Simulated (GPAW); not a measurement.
# MoS2 (R3m) in GPAW: equation of state with r2SCAN

Aim: the equation of state of MoS2 with r2SCAN.

Everything below comes from runs of GPAW 26.7.0. Logs are shortened: lines on timing, memory, paths and dates and some standing lists are left out, and cuts for length are marked. The log counts tension as positive stress, the text compression.

## 1. The crystal as given

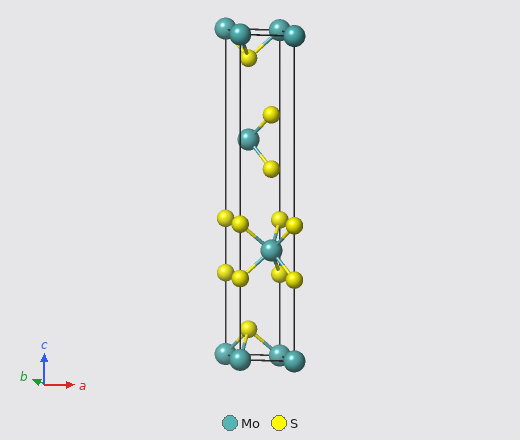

The structure, seen slightly off an axis (molybdenum teal, sulfur yellow).

Measurements of this composition are mostly on another form, of space group No. 194.

## 2. Equation of state, r2SCAN

The input, run.py:

```python
from ase import Atoms
from ase.eos import EquationOfState
from ase.io import Trajectory
from ase.units import GPa
from ase.parallel import parprint
from gpaw import GPAW, PW

atoms = Atoms(['Mo', 'S', 'S'],
              cell=[[1.58, 0.9122134253, 6.15],
                    [-1.58, 0.9122134253, 6.15],
                    [0.0, -1.8244268506, 6.15]],
              scaled_positions=[[0.0, 0.0, 0.0],
                                [0.417, 0.417, 0.417],
                                [0.25, 0.25, 0.25]],
              pbc=True)

traj = Trajectory('eos.traj', 'w')
volumes, energies = [], []
for x in [0.94, 0.96, 0.98, 1.0, 1.02, 1.04, 1.06]:
    a = atoms.copy()
    a.set_cell(atoms.cell * x**(1 / 3), scale_atoms=True)
    calc = GPAW(mode=PW(600),
                xc='MGGA_X_R2SCAN+MGGA_C_R2SCAN',
                kpts={'size': (7, 7, 7), 'gamma': True},
                occupations={'name': 'fermi-dirac', 'width': 0.05},
                nbands=25,
                convergence={'density': 1e-05, 'energy': 1e-05},
                maxiter=150,
                txt=f'eos-{x:.2f}.txt')
    a.calc = calc
    energies.append(a.get_potential_energy(force_consistent=True))
    volumes.append(a.get_volume())
    p = -a.get_stress()[:3].mean() / GPa
    calc.write(f'eos-{x:.2f}.gpw')
    traj.write(a)
    parprint(f'{x:.2f} {volumes[-1]:10.4f} A^3 {energies[-1]:14.6f} eV {p:9.3f} GPa', flush=True)

v0, e0, B = EquationOfState(volumes, energies, eos='birchmurnaghan').fit()
parprint(f'V0 = {v0:.4f} A^3, E0 = {e0:.6f} eV, B0 = {B / GPa:.2f} GPa')
```

Potentials or basis: GPAW PAW data sets (gpaw-data 1.2.1), pw.

Started as:

```console
OMP_NUM_THREADS=1 mpirun -n 4 gpaw python run.py
```

The program printed:

```text
__  _  _
 | _ |_)|_||  |
 |__||  | ||/\| - 26.7.0

Input parameters:
  mode=PW(ecut=600.0),
  convergence={'density': 1e-05, 'energy': 1e-05},
  kpts=MonkhorstPack(size=(7, 7, 7), gamma=True),
  maxiter=150,
  nbands=25,
  occupations=Occupations(name='fermi-dirac', width=0.05),
  xc=XC(name='MGGA_X_R2SCAN+MGGA_C_R2SCAN')

Diagonalizing LCAO Hamiltonian
Converting LCAO to pw mode

       S

       S

       Mo

Atoms  # Å, Bohr magnetons
|   | symbol |         x |         y |        z |    initial magnetic moments |
|---|--------|-----------|-----------|----------|-----------------------------|
| 0 |     Mo |  0.000000 |  0.000000 | 0.000000 | ( 0.0000,  0.0000,  0.0000) |
| 1 |      S | -0.000000 | -0.000000 | 7.536593 | ( 0.0000,  0.0000,  0.0000) |
| 2 |      S | -0.000000 |  0.000000 | 4.518341 | ( 0.0000,  0.0000,  0.0000) |

Unit cell  # Å
| periodic |         x |         y |        z |  lengths |    angles |
|----------|-----------|-----------|----------|----------|-----------|
|      yes |  1.547746 |  0.893592 | 6.024455 | 6.283954 | 28.517500 |
|      yes | -1.547746 |  0.893592 | 6.024455 | 6.283954 | 28.517500 |
|      yes |  0.000000 | -1.787183 | 6.024455 | 6.283954 | 28.517500 |

Number of symmetries: 6
Symmetry operations  # r_c * U_cc + t_c -> r_c
|   | kind |            matrix            |
|---|------|------------------------------|
| 0 |  E   |  1, 0, 0,  0, 1, 0,  0, 0, 1 |
| 1 |  σ   |  1, 0, 0,  0, 0, 1,  0, 1, 0 |
| 2 |  σ   |  0, 1, 0,  1, 0, 0,  0, 0, 1 |
| 3 |  C3  |  0, 1, 0,  0, 0, 1,  1, 0, 0 |
| 4 |  C3  |  0, 0, 1,  1, 0, 0,  0, 1, 0 |
| 5 |  σ   |  0, 0, 1,  0, 1, 0,  1, 0, 0 |

BZ-sampling:
  Number of BZ points: 343
  Number of IBZ points: 44

  Monkhorst-Pack size: [7, 7, 7]
  Monkhorst-Pack shift: [0, 0, 0]

K-points  # in reciprocal-cell coordinates
|     |                                coordinates |     weight |
|-----|--------------------------------------------|------------|
|   0 | (  0.00000000,   0.00000000,   0.00000000) | 0.00291545 |
|   1 | (  0.14285714,   0.00000000,  -0.14285714) | 0.01749271 |
|   2 | (  0.14285714,   0.00000000,   0.00000000) | 0.01749271 |
|   3 | (  0.14285714,   0.14285714,  -0.14285714) | 0.01749271 |
|   4 | (  0.14285714,   0.14285714,   0.00000000) | 0.01749271 |
|   5 | (  0.14285714,   0.14285714,   0.14285714) | 0.00583090 |
|   6 | (  0.28571429,  -0.14285714,  -0.14285714) | 0.01749271 |
|   7 | (  0.28571429,   0.00000000,  -0.28571429) | 0.01749271 |
|   8 | (  0.28571429,   0.00000000,  -0.14285714) | 0.03498542 |
|   9 | (  0.28571429,   0.00000000,   0.00000000) | 0.01749271 |
| ... |                                            |            |
|  43 | (  0.42857143,   0.42857143,   0.42857143) | 0.00583090 |

Plane wave coefficients: 1689
Cutoff: 600.0 eV

Spin-components: 1 (collinear spins)
Bands:           25
Projectors:      16
Spin-degeneracy: 2
Datatype:        complex128

Parallelization:
  kpt:    4
  domain: 1
  band:   1

Density:
  Valence electrons: 26.0
  Components: 1
  Grid points: [36 36 36]
  Charge: 0.0  # |e|

Potential:
  Grid points: [36 36 36]

species:
  Mo:
    name:    Molybdenum
    Z:       42.0
    valence: 14
    core:    28
    charge:  0.0  # [|e|]
    compensation charges:
      type: gauss
      rc: 0.38  # [Å]
      lmax: 2
    cutoffs:
      filter: 2.16  # [Å]
      core: 1.42  # [Å]
    projectors
    | kind |    occ | energy [eV] | rcut [Å] |
    |------|--------|-------------|----------|
    |   4s |  2.000 |     -64.307 |    1.238 |
    |   5s |  1.000 |      -4.084 |    1.238 |
    |   4p |  6.000 |     -38.491 |    1.296 |
    |   5p |  0.000 |      -1.044 |    1.296 |
    |   4d |  5.000 |      -3.754 |    1.296 |
    |    d |        |      23.458 |    1.296 |

    Using partial waves for Mo as LCAO basis

  S:
    name:    Sulfur
    Z:       16.0
    valence: 6
    core:    10
    charge:  0.0  # [|e|]
    compensation charges:
      type: gauss
      rc: 0.24  # [Å]
      lmax: 2
    cutoffs:
      filter: 1.77  # [Å]
      core: 1.66  # [Å]
    projectors
    | kind |    occ | energy [eV] | rcut [Å] |
    |------|--------|-------------|----------|
    |   3s |  2.000 |     -17.254 |    0.974 |
    |   3p |  4.000 |      -7.008 |    0.979 |
    |    s |        |       9.957 |    0.974 |
    |    p |        |      20.203 |    0.979 |
    |    d |        |       0.000 |    0.900 |

    Using partial waves for S as LCAO basis

Reference energy: -131849.312427  # eV

eigensolver:
  PPCG
  Converge bands: occupied
  niter=2

density mixing:
  MSR1-Mixer
  Pratt-step length: 0.05
  Maximum mixing coefficient: 0.75
  Old densities: 10
  SVD Regularization: 0.005
  Good broyden scale: 1.0
  Trust region scale: 1.0
  Backstep threshold: 4.0
  History deletion threshold: 6.0
  Fourier metric: weight=20.0, sigma=0.015

occupation numbers:
  Fermi-Dirac:
    width: 0.0500  # eV

poisson solver:
  ecut: 4800.0  # eV

xc functional:
  name: MGGA_X_R2SCAN+MGGA_C_R2SCAN with 2 nearest neighbor stencil

convergence criteria:
[... 6 lines left out ...]
|iter     | |      energy | eigst |  dens |
|---------|-|-------------|-------|-------|
|iter:   1| |  -50.183560 | +0.46 |       |
|iter:   2| |  -42.249057 | -1.24 | -1.02 |
|iter:   3| |  -41.381742 | -1.00 | -1.06 |
|iter:   4| |  -41.358944 | -2.07 | -1.45 |
|iter:   5| |  -41.359869 | -2.53 | -1.66 |
|iter:   6| |  -41.353369 | -2.88 | -1.91 |
|iter:   7| |  -41.353826 | -4.38 | -2.84 |
|iter:   8| |  -41.353838 | -5.33 | -3.27 |
|iter:   9| |  -41.353830c| -5.98 | -3.52 |
|iter:  10| |  -41.353831c| -7.31 | -4.26 |
|iter:  11| |  -41.353831c| -8.20c| -4.77 |
|iter:  12| |  -41.353831c| -8.50c| -5.46c|

Converged in 12 steps
Energy contributions relative to reference atoms: (reference = -131849.312427)

Energy contributions:
  Kinetic:           3.569943
  Coulomb:          -6.447612
  Zero:             -0.457837
  External:          0.000000
  Xc:              -38.018325
  Entropy:          -0.000000
  Spinorbit:         0.000000
  ----------------------------
  Free energy:     -41.353831
  Extrapolated:    -41.353831

dipole moment: (0.000000, 0.000000, -85.040313)  # |e|*Ang

Fermi level: 9.690
Eigenvalues  # (at kpt = [0.000, 0.000, 0.000])
| band index |      eig [eV] | occ [0-2] |
|------------|---------------|-----------|
|          0 |       -54.485 |     2.000 |
|        ... |               |           |
|          5 |        -5.158 |     2.000 |
|          6 |         1.399 |     2.000 |
|          7 |         5.208 |     2.000 |
|          8 |         5.208 |     2.000 |
|          9 |         6.487 |     2.000 |
|         10 |         6.487 |     2.000 |
[... 8 lines left out ...]
|         19 |        18.464 |     0.000 |
|         20 |        19.845 |     0.000 |
|        ... |               |           |
|         24 |        23.428 |     0.000 |

Gap: 1.171 eV
Transition (v -> c):
  (s=0, k=43, n=12, [0.43, 0.43, 0.43]) -> (s=0, k=1, n=13, [0.14, 0.00, -0.14])
Direct/indirect transitions are different
Direct gap: 2.364 eV
Transition at: (s=0, k=43, n=12, [0.43, 0.43, 0.43])

Stress tensor  # eV/Ang^3
|         x |         y |         z |
|-----------|-----------|-----------|
| -0.095302 |  0.000000 | -0.000000 |
|  0.000000 | -0.095302 | -0.000000 |
| -0.000000 | -0.000000 | -0.105886 |

# Writing to eos-0.94.gpw (mode='')
```

Wall time 13 min (4 MPI ranks of Arm Neoverse V2, shared host); peak memory 0.83 GiB.

What came out:

* Equilibrium volume: 18.22 Å³/atom (rough: see the caveat)
* Bulk modulus at fixed shape and positions: 148 GPa (rough)

Energy against volume, from the lowest point:
```tsv
volume (Å³/atom)	energy (meV/atom)
16.664	71.09
17.019	40.64
17.373	19.23
17.728	5.94
18.083	0.00
18.437	0.68
18.792	7.35
```

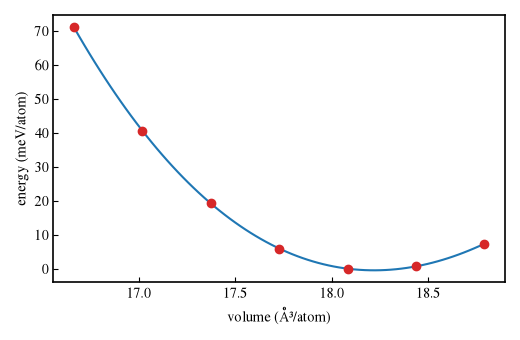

E(V) and its fit.

Caveat: the cell was scaled at fixed shape and fractional positions, which overstates the stiffness of a crystal with free parameters, most of all of layers and chains; the PAW data sets were made with another functional, which shifts forces and pressure a little; the program warned that so skewed a cell can give wrong results.
